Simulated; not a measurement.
# TiAl₂: a line through an energy map

Aim: follow the energy of TiAl₂ (Cmmm, No. 65; 6 atoms in the cell) along one coordinate, stretch along c over the lengths across it, with the other held at volume per atom = 14.04 Å³.

Program: an electronic-structure code. Level of theory: DFT PBE, scalar-relativistic, plane waves, PAW. These are calculated values, not measurements.

16 further runs of the same task are left out: 16 set aside as unsound or not needed.

## Step 1: Starting point

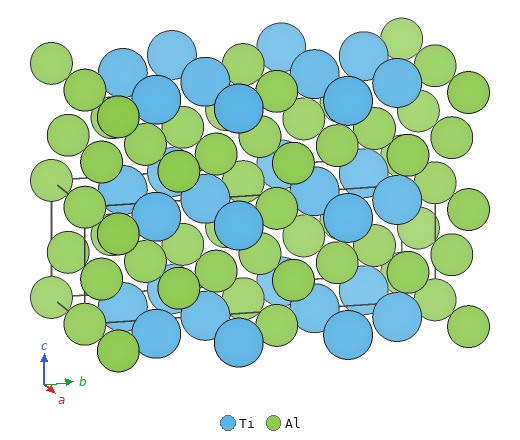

Start, viewed slightly off an axis; titanium blue, aluminium green. 2×1×2 cells are drawn. Atoms on the faces are drawn again on the opposite ones. The cell drawn here is the conventional one.

Structure file:

```cif
data_structure
_symmetry_space_group_name_H-M 'P 1'
_symmetry_Int_Tables_number 1
_cell_length_a 6.3844
_cell_length_b 6.3844
_cell_length_c 4.0075
_cell_angle_alpha 90.000
_cell_angle_beta 90.000
_cell_angle_gamma 144.120
_cell_volume 95.74
loop_
_atom_site_label
_atom_site_type_symbol
_atom_site_fract_x
_atom_site_fract_y
_atom_site_fract_z
_atom_site_occupancy
Ti1 Ti 0.65602 0.34398 0.00000 1
Ti2 Ti 0.34398 0.65602 0.00000 1
Al1 Al 0.00000 0.00000 0.00000 1
Al2 Al 0.82709 0.17291 0.50000 1
Al3 Al 0.17291 0.82709 0.50000 1
Al4 Al 0.50000 0.50000 0.50000 1
```

This cell was relaxed beforehand with the same method: volume 15.96 Å³/atom, gap on the mesh none (metal).

## Step 2: The scan

The energy is mapped over volume and the cell's shape.

First coordinate, volume per atom: 7 values from 14.04 to 17.87 Å³. Second coordinate, stretch along c over the lengths across it, relative to the relaxed cell: 7 values from 0.923 to 1.083.

Nothing else is relaxed (fractional coordinates fixed). Energies count from the relaxed crystal. Points are written as (first, second).

## Step 3: Grid point (14.04 Å³, 0.923)

File input.yaml:

```yaml
crystal:
  lattice:
    - [1.9354757784, -5.9781171861, 0.0]
    - [1.9354757784, 5.9781171861, 0.0]
    - [0.0, 0.0, 3.6405510831]
  atoms:
    - { symbol: Ti, position: [0.6560238671, 0.3439761329, 0.0] }
    - { symbol: Ti, position: [0.3439761329, 0.6560238671, 0.0] }
    - { symbol: Al, position: [0.0, 0.0, 0.0] }
    - { symbol: Al, position: [0.8270925779, 0.1729074221, 0.5] }
    - { symbol: Al, position: [0.1729074221, 0.8270925779, 0.5] }
    - { symbol: Al, position: [0.5, 0.5, 0.5] }
basis:
  ecutwfc: 520.0
kpoints:
  mp_grid: { grid: [12, 12, 12] }
hamiltonian:
  xc: pbe
  pseudopotentials: { kind: paw, paw: { folder: soft_1 } }
scf:
  occupations: { method: gaussian, width: 0.15 }
output:
  forces: true
  stress: true
  eigenvalues: true
```

Run with:

```
$ dft run input.yaml --threads 4 --pin off --max-ram 8192MiB --backend cpu --events-out ev --progress --plain --runs-dir out
```

Standard output, cut to the lines that bear on the results:

```text
Warning: RAYON_NUM_THREADS=4 ignored (pool sized by the plan → 4); use --threads N
[...]
Pseudopotentials: kind: paw
Pseudopotential: Ti, paw, valence charge 12, recommended cutoff 420 eV (normal), <dir>
Pseudopotential: Al, paw, valence charge 3, recommended cutoff 420 eV (normal), <dir>
Functional definition: PBE
[...]
Crystal: 6 atoms, lattice volume = 84.246 Å³
Basis set: ecut = 520 eV, 2281 PW (Γ), exchange–correlation on 96×96×60 points (8 copies of the dense FFT grid, shifted against one another)
Bands: 24, of which v1, the nominal top of the filled ones, is band 18 counted from 1 (17 counted from 0)
Symmetry: 8 space group operations
Space group: Cmmm (ITA 65), of the structure as read, at distance tolerance 4.4e-5 Å
k-points: 301 of 1728
[...]
SCF iter   1: F=—  HF=-7151.825731 eV  |F-HF|=—  |Δ(HF+E_count)|=         —  Δρ=3.57e-2  dr2=1.46e0  ethr=3.10e-3  ⟨swp⟩=5.9  Hψ=32327  notcnv=0
[...]
SCF iter   7: F=-7151.199338 eV  HF=-7151.199338 eV  |F-HF|=3.43e-8  |Δ(HF+E_count)|=   1.32e-7  Δρ=7.44e-6  dr2=4.38e-8  ethr=2.78e-10  ⟨swp⟩=8.2  Hψ=31473  notcnv=0
[...]
SCF converged after 7 iterations
Free energy (F): -7151.199338 eV
[...]
E sigma→0 (E₀):  -7151.183269 eV
Entropy (-TS):   -0.032137 eV (-5.356 meV/atom)
Fermi energy:    11.876650 eV
[...]
--- Forces (eV/Å), atoms counted from 1 ---
  atom   1  Ti     0.00000000     0.03910810     0.00000000
  atom   2  Ti     0.00000000    -0.03910810     0.00000000
  atom   3  Al    -0.00000000     0.00000000     0.00000000
  atom   4  Al     0.00000000    -0.07452251     0.00000000
  atom   5  Al     0.00000000     0.07452251     0.00000000
  atom   6  Al     0.00000000     0.00000000     0.00000000
[...]
--- Stress (GPa, compression-positive) ---
       14.841407       0.000000       0.000000
        0.000000      14.000809       0.000000
        0.000000       0.000000      25.122990
  P = ⅓ Tr σ = 17.9884 GPa (179.884 kbar)
--- Band table (eV; the first three rows and the last of 301) ---
  k-point 0: bands = ["-44.5074", "-44.4727", "-20.8999", "-20.8797", "-20.8726", "-20.8347", "-20.7690", "-20.7128", "1.1798", "5.3870", "5.3955", "9.6028", "9.7028", "9.8027", "10.4857", "11.0242", "11.0253", "11.8625", "12.3333", "12.5910", "12.7064", "12.7178", "12.9792", "15.1041"]
[...]
```

Run time: 13 s. Hardware: 4 threads of Intel Xeon Platinum 8488C (Sapphire Rapids), shared host; peak memory 0.96 GiB.

Energy on the map's scale: 122 meV/atom.

## Step 4: Grid point (14.04 Å³, 0.948)

Edit input.yaml of step 3 so:

```diff
@@ -2,5 +2,5 @@
   lattice:
-    - [1.9354757784, -5.9781171861, 0.0]
-    - [1.9354757784, 5.9781171861, 0.0]
-    - [0.0, 0.0, 3.6405510831]
+    - [1.9183103144, -5.9250981008, 0.0]
+    - [1.9183103144, 5.9250981008, 0.0]
+    - [0.0, 0.0, 3.7059954934]
   atoms:
@@ -25 +25,5 @@
   eigenvalues: true
+  write_density: true
+  write_potential: true
+  elf: true
+  volumetric_format: npy
```

Run with:

```
$ dft run input.yaml --threads 4 --pin off --max-ram 8192MiB --backend cpu --events-out ev --progress --plain --runs-dir out
```

Standard output, cut to the lines that bear on the results:

```text
Warning: RAYON_NUM_THREADS=4 ignored (pool sized by the plan → 4); use --threads N
[...]
[... 4 set-up lines as earlier in the session ...]
[...]
Crystal: 6 atoms, lattice volume = 84.246 Å³
Basis set: ecut = 520 eV, 2249 PW (Γ), exchange–correlation on 96×96×60 points (8 copies of the dense FFT grid, shifted against one another)
Bands: 24, of which v1, the nominal top of the filled ones, is band 18 counted from 1 (17 counted from 0)
[... 2 set-up lines as earlier in the session ...]
k-points: 301 of 1728
[...]
SCF iter   1: F=—  HF=-7151.913568 eV  |F-HF|=—  |Δ(HF+E_count)|=         —  Δρ=3.60e-2  dr2=1.45e0  ethr=3.10e-3  ⟨swp⟩=5.9  Hψ=32347  notcnv=0
[...]
SCF iter   7: F=-7151.284801 eV  HF=-7151.284801 eV  |F-HF|=3.42e-8  |Δ(HF+E_count)|=   1.13e-7  Δρ=7.61e-6  dr2=4.51e-8  ethr=2.78e-10  ⟨swp⟩=11.3  Hψ=46064  notcnv=0
[...]
SCF converged after 7 iterations
Free energy (F): -7151.284801 eV
[...]
E sigma→0 (E₀):  -7151.269885 eV
Entropy (-TS):   -0.029832 eV (-4.972 meV/atom)
Fermi energy:    11.857273 eV
[...]
--- Forces (eV/Å), atoms counted from 1 ---
  atom   1  Ti     0.00000000     0.00012736     0.00000000
  atom   2  Ti     0.00000000    -0.00012736     0.00000000
  atom   3  Al    -0.00000000     0.00000000     0.00000000
  atom   4  Al     0.00000000    -0.11533261     0.00000000
  atom   5  Al     0.00000000     0.11533261     0.00000000
  atom   6  Al     0.00000000     0.00000000     0.00000000
[...]
--- Stress (GPa, compression-positive) ---
       15.722619       0.000000       0.000000
        0.000000      15.261533       0.000000
        0.000000       0.000000      22.915951
  P = ⅓ Tr σ = 17.9667 GPa (179.667 kbar)
--- Band table (eV; the first three rows and the last of 301) ---
[... band rows left out ...]
[...]
```

It took 18 s on 4 threads of Intel Xeon Platinum 8488C (Sapphire Rapids), shared host; peak memory 0.95 GiB.

The maps below are laid out on this run's own conventional cell (a, b, c = 3.837, 11.850, 3.706 Å).

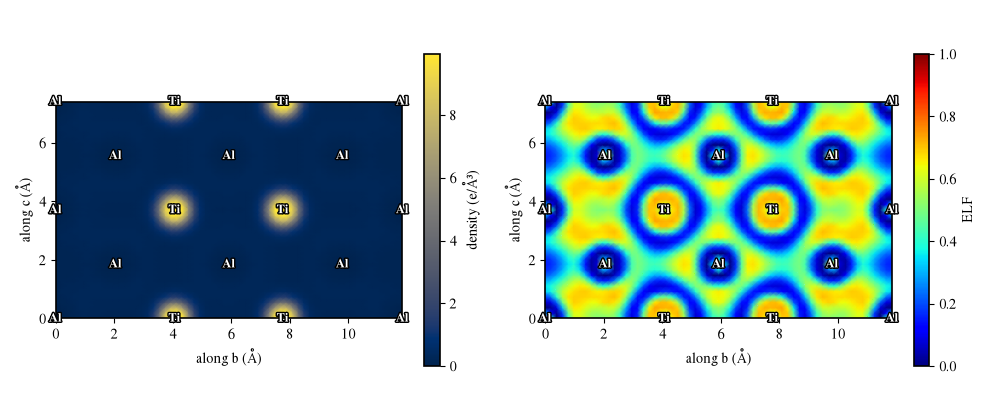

Density (left) and ELF (right) in a lattice plane of the grid's cell (edges 11.85 and 3.71 Å, at 0.000 of the third edge), which holds Ti and Al. Only atoms in the plane are labelled; the density scale stops at 9.94 e/Å³. Both are smooth fields of the valence electrons: close to the nuclei they are not physical.

Maxima of ELF outside the ion cores: 0.75 on the Al–Al line, 1.4 Å from Al; 0.71 beside Al, off the lines to its neighbours, 1.2 Å from Al.

On the map this point reads 108 meV/atom.

## Step 5: Grid point (14.04 Å³, 0.974)

Edit input.yaml of step 4 so:

```diff
@@ -2,5 +2,5 @@
   lattice:
-    - [1.9183103144, -5.9250981008, 0.0]
-    - [1.9183103144, 5.9250981008, 0.0]
-    - [0.0, 0.0, 3.7059954934]
+    - [1.9013473014, -5.8727043272, 0.0]
+    - [1.9013473014, 5.8727043272, 0.0]
+    - [0.0, 0.0, 3.7724171057]
   atoms:
@@ -25,5 +25 @@
   eigenvalues: true
-  write_density: true
-  write_potential: true
-  elf: true
-  volumetric_format: npy
```

Run with:

```
$ dft run input.yaml --threads 4 --pin off --max-ram 8192MiB --backend cpu --events-out ev --progress --plain --runs-dir out
```

Standard output, cut to the lines that bear on the results:

```text
[...]
SCF converged after 7 iterations
Free energy (F): -7151.336428 eV
[...]
E sigma→0 (E₀):  -7151.322684 eV
Entropy (-TS):   -0.027488 eV (-4.581 meV/atom)
Fermi energy:    11.848904 eV
[...]
--- Forces (eV/Å), atoms counted from 1 ---
  atom   1  Ti     0.00000000    -0.05662707     0.00000000
  atom   2  Ti     0.00000000     0.05662707     0.00000000
  atom   3  Al    -0.00000000     0.00000000     0.00000000
  atom   4  Al     0.00000000    -0.15406201     0.00000000
  atom   5  Al     0.00000000     0.15406201     0.00000000
  atom   6  Al     0.00000000     0.00000000     0.00000000
[...]
--- Stress (GPa, compression-positive) ---
       16.866159       0.000000       0.000000
        0.000000      16.744451       0.000000
        0.000000       0.000000      20.348337
  P = ⅓ Tr σ = 17.9863 GPa (179.863 kbar)
--- Band table (eV; the first three rows and the last of 301) ---
  k-point 0: bands = ["-44.5233", "-44.4810", "-20.9169", "-20.9157", "-20.8814", "-20.8714", "-20.7534", "-20.6985", "1.1798", "5.4818", "5.4936", "9.5080", "9.8532", "9.9909", "10.0564", "11.1685", "11.1860", "11.3471", "12.2529", "12.5446", "12.7468", "12.9440", "12.9490", "15.1693"]
[...]
```

It took 13 s on 4 threads of Intel Xeon Platinum 8488C (Sapphire Rapids), shared host; peak memory 0.92 GiB.

On the map this point reads 99 meV/atom.

## Step 6: A run with other settings

Edit input.yaml of step 5 so:

```diff
@@ -18,8 +18,12 @@
   xc: pbe
-  pseudopotentials: { kind: paw, paw: { folder: soft_1 } }
+  pseudopotentials: { kind: nc }
 scf:
   occupations: { method: gaussian, width: 0.15 }
+  max_iter: 75
 output:
   forces: true
+  eigenvalues: true
   stress: true
-  eigenvalues: true
+magnetization:
+  spin_polarized: true
+  spin_orbit: true
```

Run with:

```
$ dft run input.yaml --threads 4 --pin off --max-ram 8192MiB --backend cpu --events-out ev --progress --plain --runs-dir out
```

Standard output:

```text
Error: 2 input errors — fix all and re-run
  1. inconsistent input (magnetization.spin_orbit, magnetization.noncollinear): true requires noncollinear: true — spin–orbit coupling acts on 2-spinor wavefunctions; set both flags
  2. inconsistent input (magnetization.spin_orbit, hamiltonian.pseudopotentials.kind): true requires a fully-relativistic hamiltonian.pseudopotentials.kind (nc_fr or paw_fr), or kind: all_electron without datasets and paw, which then solves Dirac's equation on LAPW. paw_fr resolves this project's PAW files (source: dft) by j as it reads them
```

Wall time 0.03 s (4 threads of Intel Xeon Platinum 8488C (Sapphire Rapids), shared host); peak memory 0.042 GiB.

## Step 7: Why it ended so

Nothing was computed: the input was turned down at the start. Its message: «2 input errors — fix all and re-run 1. inconsistent input (magnetization.spin_orbit, magnetization.noncollinear): true requires noncollinear: true — spin–orbit coupling acts on 2-spinor wavefunctions; set both flags»

The suspect setting: magnetization.spin_orbit is true. The potentials chosen hold no spin-orbit term, or the run isn't non-collinear.

Fix: delete magnetization.spin_orbit (the default then holds).

## Step 8: Point (14.04 Å³, 1.000)

Edit input.yaml of step 5 so:

```diff
@@ -2,5 +2,5 @@
   lattice:
-    - [1.9013473014, -5.8727043272, 0.0]
-    - [1.9013473014, 5.8727043272, 0.0]
-    - [0.0, 0.0, 3.7724171057]
+    - [1.8844660065, -5.820562957, 0.0]
+    - [1.8844660065, 5.820562957, 0.0]
+    - [0.0, 0.0, 3.8403074544]
   atoms:
```

Run with:

```
$ dft run input.yaml --threads 4 --pin off --max-ram 8192MiB --backend cpu --events-out ev --progress --plain --runs-dir out
```

Standard output, cut to the lines that bear on the results:

```text
[...]
SCF converged after 7 iterations
Free energy (F): -7151.349574 eV
[...]
E sigma→0 (E₀):  -7151.336523 eV
Entropy (-TS):   -0.026102 eV (-4.350 meV/atom)
Fermi energy:    11.850714 eV
[...]
--- Forces (eV/Å), atoms counted from 1 ---
  atom   1  Ti     0.00000000    -0.13936875    -0.00000000
  atom   2  Ti     0.00000000     0.13936875     0.00000000
  atom   3  Al     0.00000000     0.00000000     0.00000000
  atom   4  Al     0.00000000    -0.18778078    -0.00000000
  atom   5  Al     0.00000000     0.18778078     0.00000000
  atom   6  Al     0.00000000     0.00000000     0.00000000
[...]
--- Stress (GPa, compression-positive) ---
       18.236920       0.000000       0.000000
        0.000000      18.431875       0.000000
        0.000000       0.000000      17.532932
  P = ⅓ Tr σ = 18.0672 GPa (180.672 kbar)
--- Band table (eV; the first three rows and the last of 301) ---
  k-point 0: bands = ["-44.5266", "-44.4799", "-20.9342", "-20.9196", "-20.8846", "-20.8776", "-20.7399", "-20.6856", "1.1770", "5.5234", "5.5463", "9.4411", "9.8434", "9.8767", "10.1372", "11.1239", "11.2429", "11.2663", "12.2299", "12.4693", "12.8256", "12.9416", "13.0647", "15.1457"]
[...]
```

Wall time 14 s (4 threads of Intel Xeon Platinum 8488C (Sapphire Rapids), shared host); peak memory 0.93 GiB.

That is 97 meV/atom from the zero.

## Step 9: The run at (14.04 Å³, 1.027)

Edit input.yaml of step 8 so:

```diff
@@ -2,5 +2,5 @@
   lattice:
-    - [1.8844660065, -5.820562957, 0.0]
-    - [1.8844660065, 5.820562957, 0.0]
-    - [0.0, 0.0, 3.8403074544]
+    - [1.8677442065, -5.7689142199, 0.0]
+    - [1.8677442065, 5.7689142199, 0.0]
+    - [0.0, 0.0, 3.9093793515]
   atoms:
```

Run with:

```
$ dft run input.yaml --threads 4 --pin off --max-ram 8192MiB --backend cpu --events-out ev --progress --plain --runs-dir out
```

Standard output, cut to the lines that bear on the results:

```text
[...]
SCF converged after 7 iterations
Free energy (F): -7151.320503 eV
[...]
E sigma→0 (E₀):  -7151.307668 eV
Entropy (-TS):   -0.025669 eV (-4.278 meV/atom)
Fermi energy:    11.857776 eV
[...]
--- Forces (eV/Å), atoms counted from 1 ---
  atom   1  Ti     0.00000000    -0.24560994     0.00000000
  atom   2  Ti     0.00000000     0.24560994     0.00000000
  atom   3  Al     0.00000000     0.00000000     0.00000000
  atom   4  Al     0.00000000    -0.21905854     0.00000000
  atom   5  Al     0.00000000     0.21905854     0.00000000
  atom   6  Al     0.00000000     0.00000000     0.00000000
[...]
--- Stress (GPa, compression-positive) ---
       19.783866       0.000000       0.000000
        0.000000      20.290217       0.000000
        0.000000       0.000000      14.596563
  P = ⅓ Tr σ = 18.2235 GPa (182.235 kbar)
--- Band table (eV; the first three rows and the last of 301) ---
  k-point 0: bands = ["-44.5273", "-44.4758", "-20.9480", "-20.9216", "-20.8939", "-20.8721", "-20.7241", "-20.6695", "1.1726", "5.5639", "5.5988", "9.3627", "9.6327", "9.8982", "10.2847", "10.9233", "11.3162", "11.3445", "12.2176", "12.3980", "12.9052", "12.9489", "13.1795", "15.0902"]
[...]
```

Wall time 12 s (4 threads of Intel Xeon Platinum 8488C (Sapphire Rapids), shared host); peak memory 0.95 GiB.

Energy on the map's scale: 102 meV/atom.

## Step 10: Grid point (14.04 Å³, 1.055)

Edit input.yaml of step 9 so:

```diff
@@ -2,5 +2,5 @@
   lattice:
-    - [1.8677442065, -5.7689142199, 0.0]
-    - [1.8677442065, 5.7689142199, 0.0]
-    - [0.0, 0.0, 3.9093793515]
+    - [1.8511909151, -5.7177859561, 0.0]
+    - [1.8511909151, 5.7177859561, 0.0]
+    - [0.0, 0.0, 3.9796070375]
   atoms:
```

Run with:

```
$ dft run input.yaml --threads 4 --pin off --max-ram 8192MiB --backend cpu --events-out ev --progress --plain --runs-dir out
```

Standard output, cut to the lines that bear on the results:

```text
[...]
SCF converged after 7 iterations
Free energy (F): -7151.247105 eV
[...]
E sigma→0 (E₀):  -7151.234421 eV
Entropy (-TS):   -0.025368 eV (-4.228 meV/atom)
Fermi energy:    11.865465 eV
[...]
--- Forces (eV/Å), atoms counted from 1 ---
  atom   1  Ti    -0.00000000    -0.37187499    -0.00000000
  atom   2  Ti     0.00000000     0.37187499     0.00000000
  atom   3  Al     0.00000000     0.00000000     0.00000000
  atom   4  Al    -0.00000000    -0.25256270     0.00000000
  atom   5  Al     0.00000000     0.25256270    -0.00000000
  atom   6  Al    -0.00000000     0.00000000     0.00000000
[...]
--- Stress (GPa, compression-positive) ---
       21.477199      -0.000000      -0.000000
       -0.000000      22.297261      -0.000000
       -0.000000      -0.000000      11.620441
  P = ⅓ Tr σ = 18.4650 GPa (184.650 kbar)
--- Band table (eV; the first three rows and the last of 301) ---
  k-point 0: bands = ["-44.5259", "-44.4692", "-20.9582", "-20.9229", "-20.8993", "-20.8656", "-20.7065", "-20.6512", "1.1670", "5.6028", "5.6513", "9.2738", "9.4257", "9.9171", "10.4340", "10.7434", "11.3872", "11.4187", "12.2154", "12.3309", "12.9654", "12.9858", "13.2927", "15.0155"]
[...]
```

Run time: 14 s. Hardware: 4 threads of Intel Xeon Platinum 8488C (Sapphire Rapids), shared host; peak memory 0.94 GiB.

Energy on the map's scale: 114 meV/atom.

## Step 11: Grid point (14.04 Å³, 1.083)

Edit input.yaml of step 10 so:

```diff
@@ -2,5 +2,5 @@
   lattice:
-    - [1.8511909151, -5.7177859561, 0.0]
-    - [1.8511909151, 5.7177859561, 0.0]
-    - [0.0, 0.0, 3.9796070375]
+    - [1.8347574894, -5.6670279226, 0.0]
+    - [1.8347574894, 5.6670279226, 0.0]
+    - [0.0, 0.0, 4.0512148171]
   atoms:
```

Run with:

```
$ dft run input.yaml --threads 4 --pin off --max-ram 8192MiB --backend cpu --events-out ev --progress --plain --runs-dir out
```

Standard output, cut to the lines that bear on the results:

```text
Warning: RAYON_NUM_THREADS=4 ignored (pool sized by the plan → 4); use --threads N
[...]
[... 4 set-up lines as earlier in the session ...]
[...]
Crystal: 6 atoms, lattice volume = 84.246 Å³
Basis set: ecut = 520 eV, 2273 PW (Γ), exchange–correlation on 90×90×64 points (8 copies of the dense FFT grid, shifted against one another)
Bands: 24, of which v1, the nominal top of the filled ones, is band 18 counted from 1 (17 counted from 0)
[... 2 set-up lines as earlier in the session ...]
k-points: 301 of 1728
[...]
SCF iter   1: F=—  HF=-7151.824636 eV  |F-HF|=—  |Δ(HF+E_count)|=         —  Δρ=3.75e-2  dr2=1.61e0  ethr=3.10e-3  ⟨swp⟩=5.9  Hψ=32691  notcnv=0
[...]
SCF iter   7: F=-7151.127606 eV  HF=-7151.127606 eV  |F-HF|=3.69e-8  |Δ(HF+E_count)|=   9.15e-8  Δρ=7.30e-6  dr2=4.77e-8  ethr=2.78e-10  ⟨swp⟩=8.4  Hψ=31466  notcnv=0
[...]
SCF converged after 7 iterations
Free energy (F): -7151.127606 eV
[...]
E sigma→0 (E₀):  -7151.115091 eV
Entropy (-TS):   -0.025030 eV (-4.172 meV/atom)
Fermi energy:    11.872653 eV
[...]
--- Forces (eV/Å), atoms counted from 1 ---
  atom   1  Ti     0.00000000    -0.51659629     0.00000000
  atom   2  Ti     0.00000000     0.51659629     0.00000000
  atom   3  Al     0.00000000     0.00000000     0.00000000
  atom   4  Al     0.00000000    -0.29342476     0.00000000
  atom   5  Al     0.00000000     0.29342476     0.00000000
  atom   6  Al    -0.00000000     0.00000000     0.00000000
[...]
--- Stress (GPa, compression-positive) ---
       23.316928       0.000000       0.000000
        0.000000      24.443959       0.000000
        0.000000       0.000000       8.642350
  P = ⅓ Tr σ = 18.8011 GPa (188.011 kbar)
--- Band table (eV; the first three rows and the last of 301) ---
[... band rows left out ...]
[...]
```

It took 14 s on 4 threads of Intel Xeon Platinum 8488C (Sapphire Rapids), shared host; peak memory 0.94 GiB.

That is 134 meV/atom from the zero.

## Step 12: Results

| stretch along c over the lengths across it, relative to the relaxed cell | step | energy (meV/atom) | slope (meV/atom per unit) | pressure (GPa) | largest force on an atom (eV/Å) |
| --- | --- | --- | --- | --- | --- |
| 0.923 | 3 | 122 | −677 | 17.99 | 0.07 |
| 0.948 | 4 | 108 | −458 | 17.97 | 0.12 |
| 0.974 | 5 | 99 | −213 | 17.99 | 0.15 |
| 1.000 | 8 | 97 | 47 | 18.07 | 0.19 |
| 1.027 | 9 | 102 | 309 | 18.22 | 0.25 |
| 1.055 | 10 | 114 | 569 | 18.46 | 0.37 |
| 1.083 | 11 | 134 | 822 | 18.80 | 0.52 |

Energies count from the relaxed crystal. Slopes come from the forces (and the stress, where the cell changes), not from differences of energies.

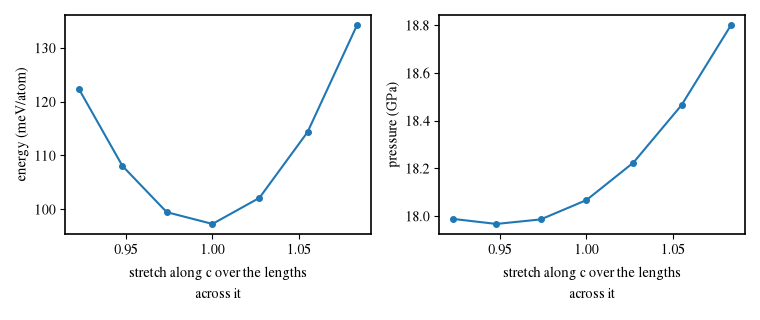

Energy and pressure along the line.

```
                                                                                                              run  outcome
step 6, run with pseudopotentials.kind nc, spin_polarized true, spin_orbit true, folder left out (against step 5)  refused
```

The lowest point of the line is at 1.000, 97 meV/atom from the zero. A fit to energies and slopes at the lowest point and its two neighbours puts the minimum at 0.9953, with a curvature of about 9800 meV/atom per (unit)². The highest point computed, at 1.083, lies 37 meV/atom above the lowest. This is one cut through a surface in two coordinates; the map's lowest point lies off it.
